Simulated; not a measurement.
## Run report: CuB₇ (charge −1), geometry relaxation

CuB₇, charge −1, multiplicity 2, computed with UKS PBE-D4/def2-SVPD.

The geometry: GFN1-xTB start. Figures and captions count atoms from 1; the log counts them from 0 in places.

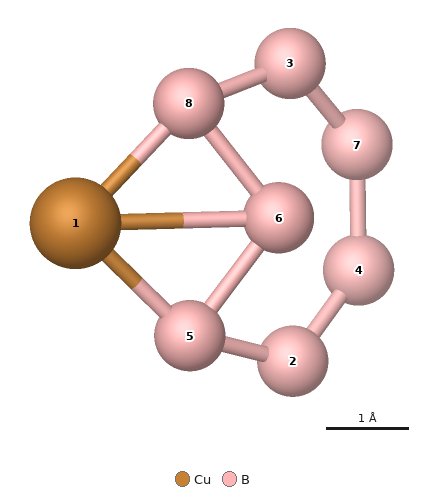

Figure 1. The structure as given in the input (ball-and-stick view, seen at a tilt; atoms are numbered from 1 in the order of the input). Sticks mark near contacts. Bond lengths as drawn: B–B 1.55 to 1.81 Å and B–Cu 2.05 to 2.57 Å.

The input
```yaml
crystal:
  periodic: [false, false, false]
  atoms:
    - {symbol: Cu, position_ang: [-2.029400, 1.254690, -0.377000]}
    - {symbol: B, position_ang: [-0.517170, -1.831560, 0.067900]}
    - {symbol: B, position_ang: [1.418610, 1.289130, 0.019100]}
    - {symbol: B, position_ang: [0.985070, -1.529250, -0.142660]}
    - {symbol: B, position_ang: [-1.587180, -0.703310, 0.042080]}
    - {symbol: B, position_ang: [0.017640, -0.005360, 0.518820]}
    - {symbol: B, position_ang: [1.786530, -0.203650, -0.148590]}
    - {symbol: B, position_ang: [-0.074110, 1.729330, 0.020360]}
basis:
  gaussian: {orbitals: def2-SVPD}
total_charge: -1
magnetization: {spin_polarized: true, initial_magnetization: 1}
hamiltonian: {xc: pbe, dispersion: d4}
scf: {lower_state_search: "off"}
output: {orbitals: {seedname: orbitals}}
relax: {f_tol: 0.02, max_steps: 100}
```

Hardware: 4 threads of AMD EPYC, 23 GiB of memory available, shared host.

Run as:
```bash
dft run in.yaml --threads 4 --pin off --events-out ev --progress --plain --max-ram 4787MiB
```

Log
```
Functional definition: PBE
  name "PBE"
  cite "Perdew, Burke & Ernzerhof, Phys. Rev. Lett. 77, 3865 (1996) doi:10.1103/PhysRevLett.77.3865"
  parent pbe
  parameter kappa = 0.804
  parameter beta = 0.06672455060314922
  exchange = pbe_x(kappa = kappa, mu = beta*pi^2/3)
  correlation = pbe_c(beta = beta)
these checks for a lower state are left out or cut short: stability, starts, cluster_reference, orbital_swaps, neighbouring_geometries, increment
1513 factors; their error is unknown
mean field evaluation 1: about -48627.7745 eV, gradient 4.5e2 eV
mean field evaluation 2: about -47076.9151 eV, gradient 2.5e2 eV
mean field evaluation 4: about -47538.7864 eV, gradient 2.9e2 eV
mean field evaluation 8: about -49335.9787 eV, gradient 2.6e1 eV
mean field evaluation 16: about -49346.0313 eV, gradient 3.5e-4 eV
mean field -49346.03129794 eV, -1813.4332022580 hartree, gradient 9.6e-6 eV, S^2 0.757633; 0 other end points of the search recorded, 0 dependent functions left out
the calculation of the forces begins
reference -49346.03134242 eV, -1813.4332038927 hartree; 33, 32 occupied and 141, 142 virtual orbitals, 1513 factors
relax step   1: F+E_penalty+E_count = -49346.39188399 eV  Δ(F+E_penalty+E_count) = +0.000e0 eV  max|allowed force component| = 2.247e0 eV/Å  Δτ_max = 0.0000 Å  (77 SCF iters, accepted)
these checks for a lower state are left out or cut short: stability, starts, cluster_reference, orbital_swaps, neighbouring_geometries, increment
1513 factors; their error is unknown
mean field -49346.54862578 eV, -1813.4522137054 hartree, gradient 8.0e-6 eV, S^2 0.759373; 0 other end points of the search recorded, 0 dependent functions left out
the calculation of the forces begins
reference -49346.54867055 eV, -1813.4522153507 hartree; 33, 32 occupied and 141, 142 virtual orbitals, 1513 factors
relax step   2: F+E_penalty+E_count = -49346.90832503 eV  Δ(F+E_penalty+E_count) = -5.164e-1 eV  max|allowed force component| = 1.281e0 eV/Å  Δτ_max = 0.1591 Å  (38 SCF iters, accepted)
these checks for a lower state are left out or cut short: stability, starts, cluster_reference, orbital_swaps, neighbouring_geometries, increment
1513 factors; their error is unknown
mean field evaluation 32: about -49346.7815 eV, gradient 2.1e-1 eV
mean field -49346.78252871 eV, -1813.4608094796 hartree, gradient 2.4e-6 eV, S^2 0.758164; 0 other end points of the search recorded, 0 dependent functions left out
the calculation of the forces begins
reference -49346.78257349 eV, -1813.4608111252 hartree; 33, 32 occupied and 141, 142 virtual orbitals, 1513 factors
relax step   3: F+E_penalty+E_count = -49347.14613294 eV  Δ(F+E_penalty+E_count) = -2.378e-1 eV  max|allowed force component| = 9.380e-1 eV/Å  Δτ_max = 0.1951 Å  (36 SCF iters, accepted)
these checks for a lower state are left out or cut short: stability, starts, cluster_reference, orbital_swaps, neighbouring_geometries, increment
1513 factors; their error is unknown
mean field -49346.87110213 eV, -1813.4640644926 hartree, gradient 2.9e-6 eV, S^2 0.759488; 0 other end points of the search recorded, 0 dependent functions left out
the calculation of the forces begins
reference -49346.87114764 eV, -1813.4640661651 hartree; 33, 32 occupied and 141, 142 virtual orbitals, 1513 factors
relax step   4: F+E_penalty+E_count = -49347.22897793 eV  Δ(F+E_penalty+E_count) = -8.284e-2 eV  max|allowed force component| = 6.300e-1 eV/Å  Δτ_max = 0.2000 Å  (49 SCF iters, accepted)
these checks for a lower state are left out or cut short: stability, starts, cluster_reference, orbital_swaps, neighbouring_geometries, increment
1513 factors; their error is unknown
mean field -49346.88831416 eV, -1813.4646970230 hartree, gradient 1.9e-6 eV, S^2 0.757446; 0 other end points of the search recorded, 0 dependent functions left out
the calculation of the forces begins
reference -49346.88836002 eV, -1813.4646987084 hartree; 33, 32 occupied and 141, 142 virtual orbitals, 1513 factors
relax step   5: F+E_penalty+E_count = -49347.24734943 eV  Δ(F+E_penalty+E_count) = -1.837e-2 eV  max|allowed force component| = 2.278e-1 eV/Å  Δτ_max = 0.1274 Å  (50 SCF iters, accepted)
these checks for a lower state are left out or cut short: stability, starts, cluster_reference, orbital_swaps, neighbouring_geometries, increment
1513 factors; their error is unknown
mean field evaluation 64: about -49346.8880 eV, gradient 9.1e-2 eV
mean field -49346.88804230 eV, -1813.4646870325 hartree, gradient 3.0e-6 eV, S^2 0.755397; 0 other end points of the search recorded, 0 dependent functions left out
the calculation of the forces begins
reference -49346.88808782 eV, -1813.4646887052 hartree; 33, 32 occupied and 141, 142 virtual orbitals, 1513 factors
relax step   6: F+E_penalty+E_count = -49347.24741643 eV  Δ(F+E_penalty+E_count) = -6.699e-5 eV  max|allowed force component| = 1.987e-1 eV/Å  Δτ_max = 0.0662 Å  (50 SCF iters, accepted)
these checks for a lower state are left out or cut short: stability, starts, cluster_reference, orbital_swaps, neighbouring_geometries, increment
1513 factors; their error is unknown
mean field -49346.89585337 eV, -1813.4649740842 hartree, gradient 7.1e-6 eV, S^2 0.765415; 0 other end points of the search recorded, 0 dependent functions left out
the calculation of the forces begins
reference -49346.89589905 eV, -1813.4649757628 hartree; 33, 32 occupied and 141, 142 virtual orbitals, 1513 factors
relax step   7: F+E_penalty+E_count = -49347.25467913 eV  Δ(F+E_penalty+E_count) = -7.263e-3 eV  max|allowed force component| = 9.516e-2 eV/Å  Δτ_max = 0.0571 Å  (65 SCF iters, accepted)
these checks for a lower state are left out or cut short: stability, starts, cluster_reference, orbital_swaps, neighbouring_geometries, increment
1513 factors; their error is unknown
mean field evaluation 96: about -49346.8970 eV, gradient 2.2e-3 eV
mean field -49346.89703989 eV, -1813.4650176879 hartree, gradient 2.2e-6 eV, S^2 0.784169; 0 other end points of the search recorded, 0 dependent functions left out
the calculation of the forces begins
reference -49346.89708555 eV, -1813.4650193656 hartree; 33, 32 occupied and 141, 142 virtual orbitals, 1513 factors
relax step   8: F+E_penalty+E_count = -49347.25592478 eV  Δ(F+E_penalty+E_count) = -1.246e-3 eV  max|allowed force component| = 2.848e-2 eV/Å  Δτ_max = 0.0220 Å  (57 SCF iters, accepted)
these checks for a lower state are left out or cut short: stability, starts, cluster_reference, orbital_swaps, neighbouring_geometries, increment
1513 factors; their error is unknown
mean field -49346.89713804 eV, -1813.4650212946 hartree, gradient 2.5e-6 eV, S^2 0.794876; 0 other end points of the search recorded, 0 dependent functions left out
the calculation of the forces begins
reference -49346.89718367 eV, -1813.4650229716 hartree; 33, 32 occupied and 141, 142 virtual orbitals, 1513 factors
relax step   9: F+E_penalty+E_count = -49347.25600909 eV  Δ(F+E_penalty+E_count) = -8.430e-5 eV  max|allowed force component| = 3.634e-2 eV/Å  Δτ_max = 0.0112 Å  (40 SCF iters, accepted)
these checks for a lower state are left out or cut short: stability, starts, cluster_reference, orbital_swaps, neighbouring_geometries, increment
1513 factors; their error is unknown
mean field -49346.89674323 eV, -1813.4650067856 hartree, gradient 1.8e-6 eV, S^2 0.829673; 0 other end points of the search recorded, 0 dependent functions left out
the calculation of the forces begins
reference -49346.89678882 eV, -1813.4650084610 hartree; 33, 32 occupied and 141, 142 virtual orbitals, 1513 factors
relax step  10: F+E_penalty+E_count = -49347.25567545 eV  Δ(F+E_penalty+E_count) = +3.336e-4 eV  max|allowed force component| = 1.041e-1 eV/Å  Δτ_max = 0.0166 Å  (45 SCF iters, rejected (line search))
these checks for a lower state are left out or cut short: stability, starts, cluster_reference, orbital_swaps, neighbouring_geometries, increment
1513 factors; their error is unknown
mean field evaluation 128: about -49346.8974 eV, gradient 1.5e-5 eV
mean field -49346.89742501 eV, -1813.4650318406 hartree, gradient 2.6e-6 eV, S^2 0.799641; 0 other end points of the search recorded, 0 dependent functions left out
the calculation of the forces begins
reference -49346.89747063 eV, -1813.4650335171 hartree; 33, 32 occupied and 141, 142 virtual orbitals, 1513 factors
relax step  11: F+E_penalty+E_count = -49347.25630471 eV  Δ(F+E_penalty+E_count) = -2.956e-4 eV  max|allowed force component| = 1.124e-2 eV/Å  Δτ_max = 0.0083 Å  (39 SCF iters, accepted)
```

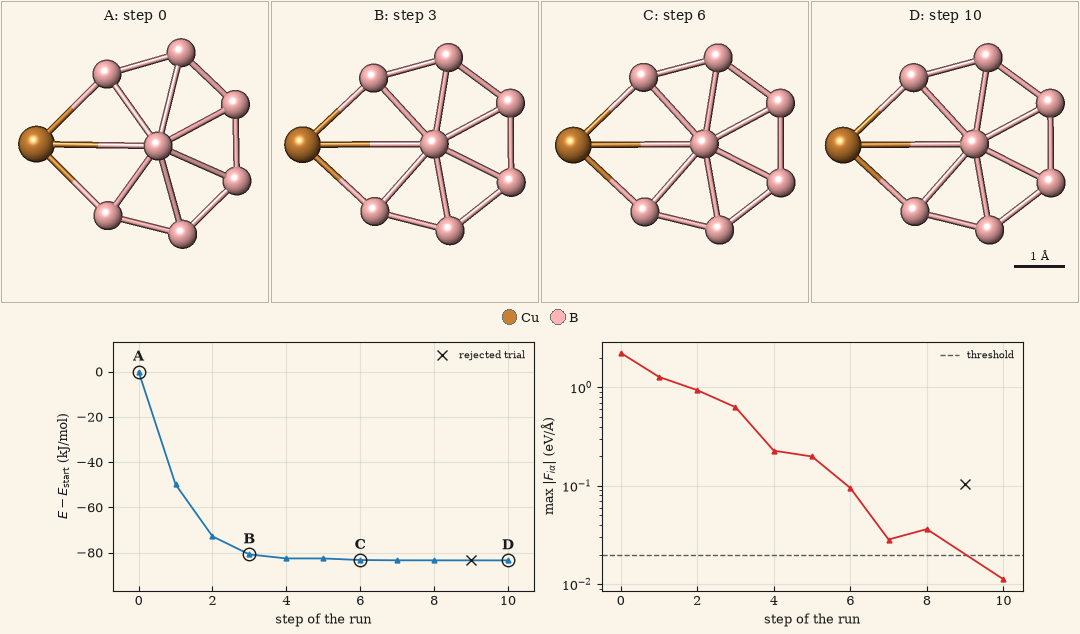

Figure 2. Frames of the relaxation (ball-and-stick view, seen on its broad side) above the curves, on which the letters mark them (the first geometry is step 0 here and step 1 in the log).

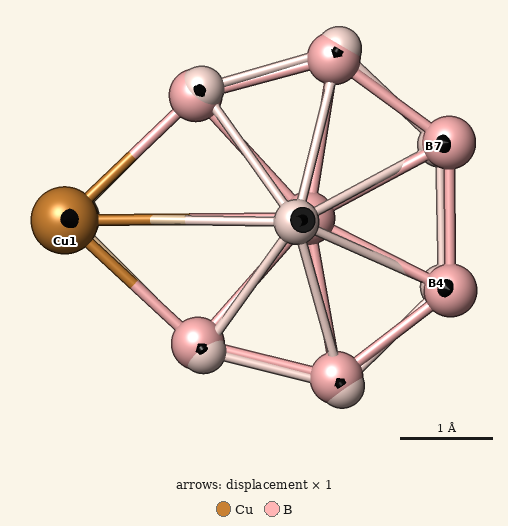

Figure 3. Start (faint) and end (solid) with the displacements as black arrows, at true length (ball-and-stick view, seen on its broad side). The two geometries are laid on each other by the best rigid fit. The largest move after the best rigid fit is that of B6, 0.53 Å. By element the largest moves are B 0.53 Å, Cu 0.27 Å. Distances before and after: B3–B6 1.972 → 1.767 Å, B2–B6 1.956 → 1.768 Å, B4–B6 1.922 → 1.738 Å, B6–B7 1.901 → 1.737 Å. Among the angles that change: B3–B8–B6 71.3° → 62.6°, B7–B3–B8 120.1° → 128.5°, B2–B5–B6 70.5° → 62.7°. Over 10 geometry steps the energy falls by 83.4 kJ/mol. The largest force component goes from 2.2 to 0.011 eV/Å. The line search rejected the trial step at point 9 (counted from 0) and went back. (Atoms are counted from 1 in the order of the input.)

```
Total energy: -49347.25635033 eV, -1813.4782221029 hartree
Atom 0 at    -2.099281     1.301468    -0.107436 Å, force    -0.001690    -0.000343     0.002983 eV/Å
Atom 1 at    -0.521362    -1.728111     0.048477 Å, force     0.000000     0.011242     0.000140 eV/Å
Atom 2 at     1.315018     1.236017     0.020484 Å, force    -0.007762    -0.009095    -0.005431 eV/Å
Atom 3 at     1.033784    -1.588542     0.043989 Å, force     0.008078    -0.005318    -0.002866 eV/Å
Atom 4 at    -1.593924    -0.605409    -0.001110 Å, force     0.005739     0.002538     0.000952 eV/Å
Atom 5 at     0.150465    -0.092638     0.012237 Å, force    -0.009385     0.005338    -0.006730 eV/Å
Atom 6 at     1.882827    -0.218661     0.028018 Å, force     0.001073     0.002116     0.010200 eV/Å
Atom 7 at    -0.167537     1.695896    -0.044649 Å, force     0.003947    -0.006478     0.000752 eV/Å
Dipole moment:    -1.004874     0.617548    -0.057111 e Å
Checks for a lower state left out: stability, starts, cluster_reference, orbital_swaps, neighbouring_geometries, increment
```

Trajectory as extended XYZ (Å, eV, eV/Å), 11 frames, from step=1 to step=11
```
8
Properties=species:S:1:pos:R:3:forces:R:3 step=1 energy=-49346.39188
Cu   -2.0294    1.2547   -0.3770    0.6214  -0.3961   0.2568
B    -0.5172   -1.8316    0.0679   -0.4066   0.5451   0.6488
B     1.4186    1.2891    0.0191   -0.7131   0.0914   0.6890
B     0.9851   -1.5292   -0.1427   -0.7537  -0.3842   0.3267
B    -1.5872   -0.7033    0.0421   -0.1030   0.6458   0.0501
B     0.0176   -0.0054    0.5188    1.8085  -1.1758  -2.2473
B     1.7865   -0.2036   -0.1486    0.1506   0.8426   0.2303
B    -0.0741    1.7293    0.0204   -0.6040  -0.1689   0.0456
8
Properties=species:S:1:pos:R:3:forces:R:3 step=2 energy=-49346.90832
Cu   -2.0111    1.2421   -0.3785    0.4185  -0.2611   0.1505
B    -0.5332   -1.8233    0.1671    0.0634   0.6037   0.2782
B     1.4053    1.2992    0.1261   -0.5718  -0.3985   0.2777
B     0.9700   -1.5391   -0.1626   -0.4815   0.1589   0.2138
B    -1.5957   -0.6893    0.0441   -0.1213   0.3804   0.0610
B     0.0608   -0.0337    0.3683    1.2806  -0.8365  -1.2493
B     1.7945   -0.1863   -0.1844   -0.2178   0.3901   0.2167
B    -0.0905    1.7304    0.0199   -0.3701  -0.0370   0.0513
8
Properties=species:S:1:pos:R:3:forces:R:3 step=3 energy=-49347.14613
Cu   -1.9887    1.2267   -0.3854   -0.0008   0.0043   0.0282
B    -0.5184   -1.7585    0.2639   -0.0871   0.1096  -0.1121
B     1.3520    1.2513    0.2276   -0.1846   0.0578  -0.0929
B     0.9555   -1.5178   -0.1858    0.1391  -0.9380  -0.0182
B    -1.5980   -0.6532    0.0609   -0.1070   0.0524   0.0932
B     0.1329   -0.0813    0.1933   -0.5119   0.3580   0.0534
B     1.7875   -0.1821   -0.2016    0.8359   0.2560  -0.0408
B    -0.1229    1.7149    0.0270   -0.0837   0.0998   0.0892
8
Properties=species:S:1:pos:R:3:forces:R:3 step=4 energy=-49347.22898
Cu   -2.1035    1.3017   -0.2397    0.1832  -0.1151   0.1181
B    -0.5230   -1.7360    0.1235    0.2624   0.2458  -0.0315
B     1.3229    1.2424    0.0899   -0.1021  -0.3525  -0.0347
B     1.0432   -1.5898   -0.0361   -0.6300  -0.0788   0.0498
B    -1.5951   -0.5982    0.0471    0.0369  -0.1422  -0.0618
B     0.1438   -0.0885    0.0593    0.2894  -0.1810  -0.0440
B     1.8854   -0.2279   -0.0588   -0.1895   0.6069   0.0819
B    -0.1737    1.6963    0.0149    0.1498   0.0169  -0.0779
8
Properties=species:S:1:pos:R:3:forces:R:3 step=5 energy=-49347.24735
Cu   -2.0704    1.2812   -0.1184   -0.1330   0.0886  -0.0315
B    -0.5282   -1.7385    0.0651    0.0478   0.1957  -0.0171
B     1.3250    1.2481    0.0314   -0.1694  -0.1331   0.0172
B     1.0269   -1.5816    0.0261   -0.0201  -0.0804   0.0398
B    -1.6169   -0.6269    0.0042    0.2278  -0.0707   0.0208
B     0.1446   -0.0893    0.0084   -0.1567   0.1069  -0.0147
B     1.8752   -0.2152    0.0247    0.0505   0.0442  -0.0477
B    -0.1562    1.7222   -0.0415    0.1531  -0.1511   0.0333
8
Properties=species:S:1:pos:R:3:forces:R:3 step=6 energy=-49347.24742
Cu   -2.0974    1.2975   -0.1734    0.0348  -0.0010   0.0078
B    -0.5167   -1.7160    0.1026   -0.0305  -0.1987   0.0154
B     1.3052    1.2252    0.0750    0.1844   0.1266  -0.0919
B     1.0361   -1.5903    0.0123   -0.0343  -0.0201  -0.0901
B    -1.5896   -0.6005    0.0090   -0.1111   0.0089   0.0145
B     0.1514   -0.0939    0.0283   -0.0175  -0.0045  -0.0031
B     1.8809   -0.2213   -0.0409    0.0341   0.0574   0.1406
B    -0.1699    1.6993   -0.0129   -0.0599   0.0313   0.0068
8
Properties=species:S:1:pos:R:3:forces:R:3 step=7 energy=-49347.25468
Cu   -2.0952    1.2963   -0.1383    0.0174   0.0018   0.0130
B    -0.5213   -1.7253    0.0752    0.0237  -0.0343  -0.0279
B     1.3136    1.2358    0.0374    0.0491  -0.0559   0.0196
B     1.0340   -1.5904    0.0172   -0.0232   0.0518   0.0511
B    -1.5988   -0.6090    0.0114    0.0015   0.0168  -0.0099
B     0.1480   -0.0915    0.0096    0.0391  -0.0020   0.0145
B     1.8854   -0.2201    0.0160   -0.0952   0.0540  -0.0458
B    -0.1657    1.7043   -0.0285   -0.0126  -0.0322  -0.0145
8
Properties=species:S:1:pos:R:3:forces:R:3 step=8 energy=-49347.25592
Cu   -2.0972    1.2991   -0.1166    0.0052   0.0057   0.0040
B    -0.5215   -1.7282    0.0574   -0.0073   0.0164  -0.0031
B     1.3160    1.2362    0.0226   -0.0157  -0.0014   0.0013
B     1.0334   -1.5878    0.0376   -0.0059  -0.0174   0.0037
B    -1.5963   -0.6079   -0.0038    0.0285  -0.0035   0.0097
B     0.1492   -0.0922    0.0203   -0.0125   0.0168  -0.0260
B     1.8821   -0.2185    0.0200    0.0097   0.0083   0.0101
B    -0.1656    1.6994   -0.0376   -0.0020  -0.0249   0.0003
8
Properties=species:S:1:pos:R:3:forces:R:3 step=9 energy=-49347.25601
Cu   -2.0971    1.3016   -0.1138   -0.0076  -0.0189   0.0026
B    -0.5218   -1.7298    0.0498    0.0059   0.0263  -0.0012
B     1.3150    1.2368    0.0273   -0.0079  -0.0116  -0.0013
B     1.0327   -1.5879    0.0358    0.0302  -0.0073   0.0117
B    -1.5950   -0.6077    0.0061    0.0082   0.0296  -0.0010
B     0.1505   -0.0921    0.0170   -0.0363   0.0034  -0.0188
B     1.8826   -0.2180    0.0263   -0.0037  -0.0095  -0.0010
B    -0.1669    1.6971   -0.0485    0.0112  -0.0120   0.0092
8
Properties=species:S:1:pos:R:3:forces:R:3 step=10 energy=-49347.25568 accepted=F
Cu   -2.1013    1.3028   -0.1029   -0.0032   0.0143   0.0035
B    -0.5184   -1.7246    0.0435   -0.0335  -0.0066   0.0111
B     1.3137    1.2326    0.0179   -0.0104   0.0410  -0.0145
B     1.0387   -1.5892    0.0512   -0.1041  -0.0336  -0.0273
B    -1.5941   -0.6019   -0.0031    0.0329  -0.0547   0.0021
B     0.1483   -0.0925    0.0105    0.0670  -0.0240  -0.0035
B     1.8821   -0.2210    0.0283    0.0449   0.0566   0.0313
B    -0.1690    1.6938   -0.0454    0.0065   0.0070  -0.0027
8
Properties=species:S:1:pos:R:3:forces:R:3 step=11 energy=-49347.25631
Cu   -2.0993    1.3015   -0.1074   -0.0017  -0.0003   0.0030
B    -0.5214   -1.7281    0.0485    0.0000   0.0112   0.0001
B     1.3150    1.2360    0.0205   -0.0078  -0.0091  -0.0054
B     1.0338   -1.5885    0.0440    0.0081  -0.0053  -0.0029
B    -1.5939   -0.6054   -0.0011    0.0057   0.0025   0.0010
B     0.1505   -0.0926    0.0122   -0.0094   0.0053  -0.0067
B     1.8828   -0.2187    0.0280    0.0011   0.0021   0.0102
B    -0.1675    1.6959   -0.0446    0.0039  -0.0065   0.0008
```

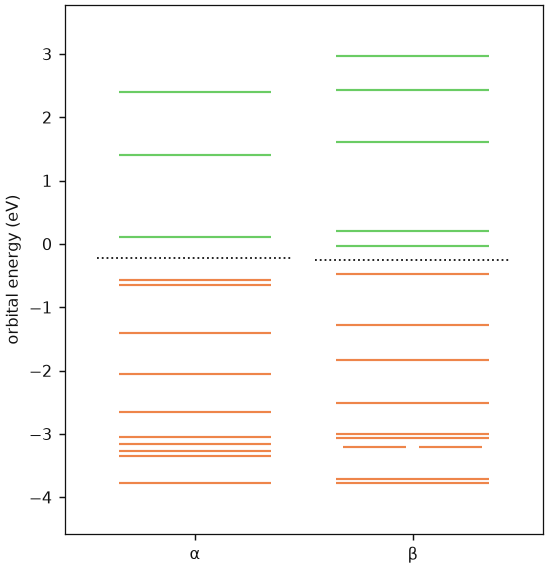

Figure 4. Orbital energies near the frontier for α and β spins; the dotted line parts filled from empty levels, and levels within 0.02 eV of each other stand side by side. α: highest filled −0.56 eV, lowest empty 0.11 eV, 0.67 eV apart; β: highest filled −0.47 eV, lowest empty −0.03 eV, 0.44 eV apart.

Key numbers

- outcome: converged
- total energy: −49347.2564 eV
- mean-field energy: −49346.8975 eV
- dispersion energy: −0.3589 eV
- ⟨S²⟩: 0.800
- HOMO (either spin): −0.47 eV
- LUMO (either spin): −0.03 eV
- largest force (length of the vector) at the end: 0.013 eV/Å
- wall time: 61 s (CPU time 3.9 min)
- peak memory: 0.57 GiB
